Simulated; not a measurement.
# CaF2 (Fluorite, Fm-3m) under uniaxial strain along [001], part 3 of 3

Wanted: the shifts of the zone-centre modes of CaF2 (Fluorite, Fm-3m) with strain.

DFT LDA, scalar-relativistic, plane waves, PAW; PAW set soft_1.

So far, highest optical mode at the zone centre (no LO-TO term) (cm⁻¹): step 4 (zone-centre response at rest) 339; step 6 (strain 4 %) 342.

### 8. Modes of this member: uniaxial strain of -4 % along [001]

The zone-centre modes follow for uniaxial strain of -4 % along [001], with the response to a field.

Input file input.yaml:

```yaml
crystal:
  lattice:
    - [0.0, 2.6895633774, 2.5562581616]
    - [2.6895633774, 0.0, 2.5562581616]
    - [2.6895633774, 2.6895633774, 0.0]
  atoms:
    - { symbol: F, position: [0.25, 0.25, 0.25] }
    - { symbol: F, position: [0.75, 0.75, 0.75] }
    - { symbol: Ca, position: [0.0, 0.0, 0.0] }
kpoints:
  mp_grid: { grid: [8, 8, 8] }
hamiltonian:
  xc: lda
  pseudopotentials: { kind: paw, paw: { folder: soft_1 }, xc_functional: pbe }
scf:
  occupations: { method: fixed }
output:
  eigenvalues: true
phonons:
  method: dfpt
  dielectric: true
  rigid_motions: translations
```

Launch:

```bash
dft run input.yaml --threads 4 --pin off --max-ram 10240MiB --backend cpu --events-out ev --progress --plain --runs-dir out
```

Numbers of over 12 decimals in the logs are rounded to 6 here.

Output:

```text
[...]
Crystal: 3 atoms, lattice volume = 36.983 Å³
Basis set: ecut = 420 eV, 733 PW (Γ), exchange–correlation on 54×54×54 points (8 copies of the dense FFT grid, shifted against one another)
Bands: 16, of which v1, the nominal top of the filled ones, is band 12 counted from 1 (11 counted from 0)
Symmetry: 16 space group operations
k-points: 260 of 512 (irreducible under 1 space group operation, time reversal used)
[...]
optical modes at Γ + LO–TO along q̂ = [1.0000, 0.0000, 0.0000]:
      ω (cm⁻¹)  modes    IR ((D/Å)²/amu)
[...]
optical modes at Γ + LO–TO along q̂ = [0.0000, 1.0000, 0.0000]:
      ω (cm⁻¹)  modes    IR ((D/Å)²/amu)
[...]
optical modes at Γ + LO–TO along q̂ = [0.0000, 0.0000, 1.0000]:
      ω (cm⁻¹)  modes    IR ((D/Å)²/amu)
        293.21      2            13.8359
        333.18      2             0.0000
        384.46      1             0.0000
        489.08      1             6.3819
[key lines of the parts left out:]
SCF converged after 9 iterations
Free energy (F): -3366.634102 eV
Fermi energy:    4.130339 eV
```

The job ended after 57 s (4 threads of Intel Xeon at 2.50GHz (Skylake/Cascade Lake), shared host; peak memory 0.82 GiB).

This step gave:

| Property | Result |
| --- | --- |
| sum-rule residual before enforcement | 3.02e-5 eV/Å² |
| miss of the charge sum rule | 1.92e-5 e |
| highest optical mode at the zone centre (no LO-TO term) | 384.5 cm⁻¹ |
| lowest optical zone-centre mode | 286.8 cm⁻¹ |
| mean high-frequency dielectric constant | 2.386 |
| largest Born charge (third of the trace) | 2.387 e |
| mean static dielectric constant | 6.972 |
| top of the zone-centre spectrum with the field | 501.7 cm⁻¹ |

Without the LO-TO term. Patterns of degenerate modes are one choice out of their space. Modes at Γ, with each element's share of the kinetic energy:

| mode | frequency (cm⁻¹) | symmetry | F % | Ca % |
| --- | --- | --- | --- | --- |
| 1 | 0.0 | acoustic | 49 | 51 |
| 2 | 0.0 | acoustic | 49 | 51 |
| 3 | 0.0 | acoustic | 49 | 51 |
| 4 | 286.8 | A2u | 51 | 49 |
| 5 | 293.2 | Eu | 51 | 49 |
| 6 | 293.2 | Eu | 51 | 49 |
| 7 | 333.2 | Eg | 100 | 0 |
| 8 | 333.2 | Eg | 100 | 0 |
| 9 | 384.5 | B1g | 100 | 0 |

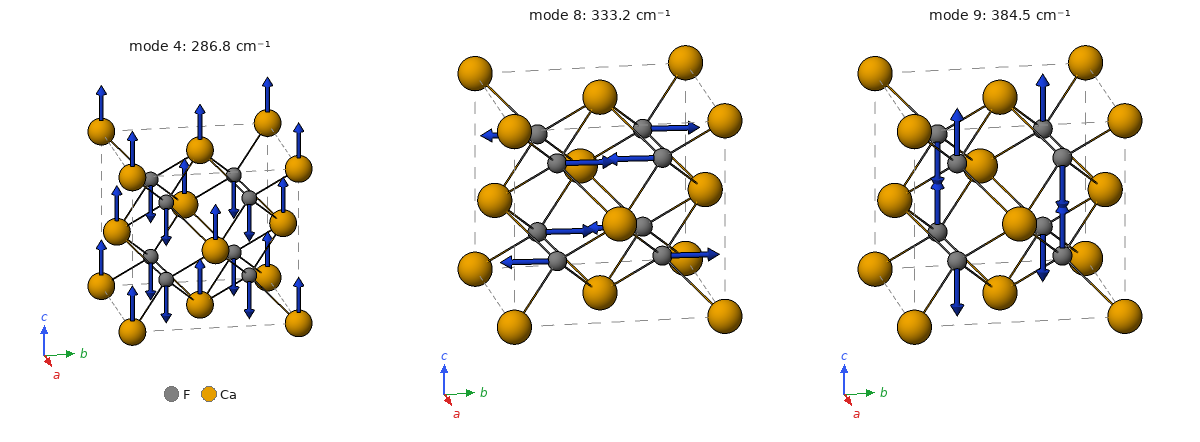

Displacement patterns of modes 4, 8 and 9 at Γ; arrows are exaggerated. Some periodic images of atoms are drawn too.

Transverse modes. Infrared lines, with heights relative to the strongest:

| position (cm⁻¹) | label | relative intensity |
| --- | --- | --- |
| 287 | A2u | 46 |
| 293 | Eu | 100 |
| 333 | Eg | 0.0 |
| 384 | B1g | 0.0 |

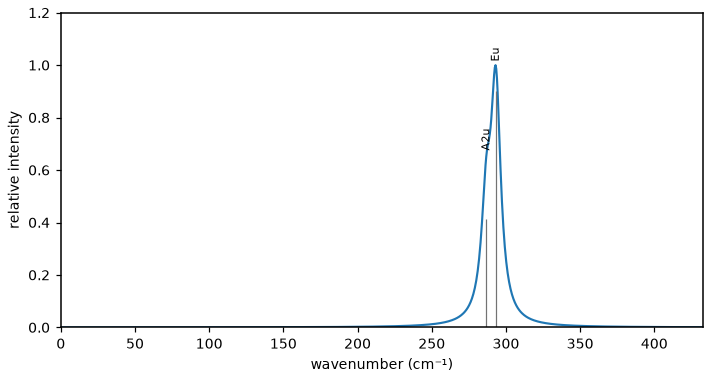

The infrared spectrum, broadened with Lorentzians of width 8 cm⁻¹; bars mark the lines.

Without the LO-TO term the lowest optical mode is real, 287 cm⁻¹, and the highest lies at 384.5 cm⁻¹.

For the highest optical mode at the zone centre (no LO-TO term), step 4 gave 339 cm⁻¹; this run, with strain -4 %, gives 384 cm⁻¹ (+13 %).

### 9. The series together

The members are set side by side, also those not shown above.

Stress is positive in compression; energies are extrapolated to zero smearing, and E0 is that at rest; the axis is the direction of the strain; the edges not held and the atoms are relaxed in each cell. State of the crystal along the series:

| strain (%) | stress along the axis (GPa) | free strain along [100] (%) | free strain along [010] (%) | E - E0 (meV/atom) | gap on mesh (eV) | ε∞ along the axis | ε∞ across the axis, mean | ε0 along the axis | ε0 across the axis, mean | largest Born charge in size, a third of the trace (e) | top mode with the field, highest of q along x, y and z (cm⁻¹) |
| --- | --- | --- | --- | --- | --- | --- | --- | --- | --- | --- | --- |
| -4 | 6.641 | 1.006 | 1.006 | 10.41 | 7.216 | 2.345 | 2.407 | 6.82 | 7.047 | 2.386 | 501.7 |
| -3 | 4.905 | 0.7453 | 0.7453 | 5.804 | 7.275 | 2.351 | 2.397 | 6.911 | 7.091 | 2.385 | 498.1 |
| -2 | 3.224 | 0.4895 | 0.4895 | 2.579 | 7.321 | 2.357 | 2.388 | 7.015 | 7.142 | 2.383 | 494.4 |
| -1 | 1.59 | 0.2394 | 0.2394 | 0.6575 | 7.356 | 2.363 | 2.378 | 7.135 | 7.202 | 2.382 | 490.7 |
| 0 | -0.008845 | 0 | 0 | 0 | 7.379 | 2.37 | 2.37 | 7.272 | 7.272 | 2.38 | 486.8 |
| 1 | -1.564 | -0.2406 | -0.2406 | 0.6632 | 7.318 | 2.376 | 2.361 | 7.425 | 7.348 | 2.379 | 485.7 |
| 2 | -3.091 | -0.4717 | -0.4717 | 2.481 | 7.248 | 2.383 | 2.353 | 7.6 | 7.435 | 2.378 | 484.5 |
| 3 | -4.592 | -0.6958 | -0.6958 | 5.47 | 7.17 | 2.39 | 2.345 | 7.797 | 7.532 | 2.377 | 483 |
| 4 | -6.071 | -0.9124 | -0.9124 | 9.581 | 7.084 | 2.397 | 2.337 | 8.021 | 7.64 | 2.376 | 481.3 |

Without the LO-TO term; optical modes are counted from below at rest and tracked from member to member by their patterns, and modes that stay within 0.3 cm⁻¹ of each other stand once; labels, where given, are those at rest, then, where named, those of the strained cell; the edges not held and the atoms are relaxed in each cell. Optical modes along the series:

| strain (%) | optical mode 1 T1u to Eu pair part (cm⁻¹) | optical mode 2 T1u to A2u single part (cm⁻¹) | optical mode 3 T2g single part (cm⁻¹) | optical mode 4 T2g to Eg pair part (cm⁻¹) |
| --- | --- | --- | --- | --- |
| -4 | 293.2 | 286.8 | 384.5 | 333.2 |
| -3 | 289.6 | 285.1 | 372.4 | 334.9 |
| -2 | 285.9 | 283.1 | 360.8 | 336.5 |
| -1 | 282 | 280.7 | 349.7 | 337.8 |
| 0 | 277.9 | 277.9 | 338.8 | 338.8 |
| 1 | 273.7 | 274.8 | 328.3 | 339.8 |
| 2 | 269.4 | 271.3 | 318 | 340.6 |
| 3 | 264.9 | 267.4 | 307.9 | 341.2 |
| 4 | 260.4 | 263.1 | 297.9 | 341.7 |

Value and slope at zero strain of a cubic (a lower polynomial where under five rows exist) through the rows within 2 % of rest. Slopes at rest:

| mode | frequency (cm⁻¹) | shift per percent of strain (cm⁻¹) | shift per GPa of compressive stress (cm⁻¹) |
| --- | --- | --- | --- |
| optical mode 1 T1u to Eu pair part | 277.9 | -4.13 | 2.62 |
| optical mode 2 T1u to A2u single part | 277.9 | -2.95 | 1.87 |
| optical mode 3 T2g single part | 338.8 | -10.68 | 6.78 |
| optical mode 4 T2g to Eg pair part | 338.8 | 1.01 | -0.64 |

### 10. Summary of results

```
members                                                          : 9
highest optical mode at the zone centre (no LO-TO term), at rest : 338.8 cm⁻¹
Young’s modulus along [001]                                      : 158 GPa
optical mode 1 T1u to Eu pair part, shift per percent            : -4.13 cm⁻¹
optical mode 2 T1u to A2u single part, shift per percent         : -2.95 cm⁻¹
optical mode 3 T2g single part, shift per percent                : -10.68 cm⁻¹
optical mode 4 T2g to Eg pair part, shift per percent            : 1.01 cm⁻¹
```

What this shows: The stress changes by 1.58 GPa for each percent, a Young’s modulus of 158 GPa along [001]. For each percent the free edge responds with -0.24 %. The strain lowers the symmetry: the level at 338.8 cm⁻¹ splits, into 384.5 and 333.2 cm⁻¹ at -4 %. The fastest shift in the table of slopes is -10.7 cm⁻¹ for each percent (optical mode 3 T2g single part), or 6.8 cm⁻¹ for each GPa of compressive stress. For small strain, the measured shift of a line that Raman or infrared light can see, divided by its slope, estimates the stress, if the state of stress is of this kind. For infrared-active modes these slopes hold for the transverse lines; longitudinal ones carry the field and shift otherwise. These are harmonic frequencies at zero temperature: anharmonic shifts, linewidths and thermal expansion are left out. The PAW files were made for PBE; the program adapts parts of them to the functional of the run, but their partial waves stay those of PBE, an approximation that was not tested in this session. Only the zone centre was solved, so an instability at another wavevector cannot show here.

[Logs are printed without paths, hosts, clocks, repeated set-up lines and the standing remarks that a program may print on its own settings, such as how far it seeks lower states.]

[Hosts, paths, dates, database ids (printed as entryN), source tags and the programs' standing remarks are cut or masked in the printed files.]
